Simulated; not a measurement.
# SnO₂: band gap by functional

Cassiterite (SnO₂) in the tetragonal space group P4₂/mnm, a = 4.738 Å and c = 3.187 Å. Every run used the same cell, in the unnamed code. The cell is the measured one.

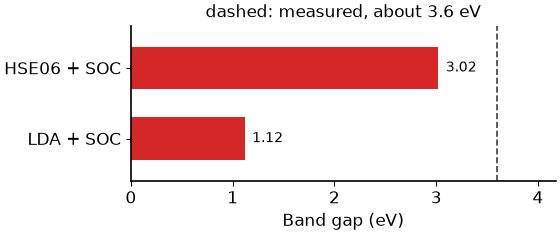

LDA + SOC gives the smallest gap, 1.12 eV, and HSE06 + SOC the largest, 3.02 eV. Beside the measured gap of about 3.6 eV, LDA + SOC lies 69 % too low and HSE06 + SOC 16 % too low.

Unless a measurement is named, the values are calculated.

Wall times in the study that this comes from, which may hold more runs than are used here (unnamed code, LDA, spin-orbit, SnO2, 6 atoms, cutoff 420 eV), all on 1 × NVIDIA GB200 with 16 threads of Arm Neoverse V2, shared host:

| run | k-mesh | dense mesh | wall time |
| --- | --- | --- | --- |
| SCF | 4×4×6 | – | 2.2 s |
| relaxation of atoms | 6×6×8 | – | 4.2 s |
| SCF, dense-mesh levels and bands, from a saved state | 6×6×8 | 8×8×10 | 2.7 s |
| SCF and states at listed k-points, from a saved state | 6×6×8 | – | 2 s |
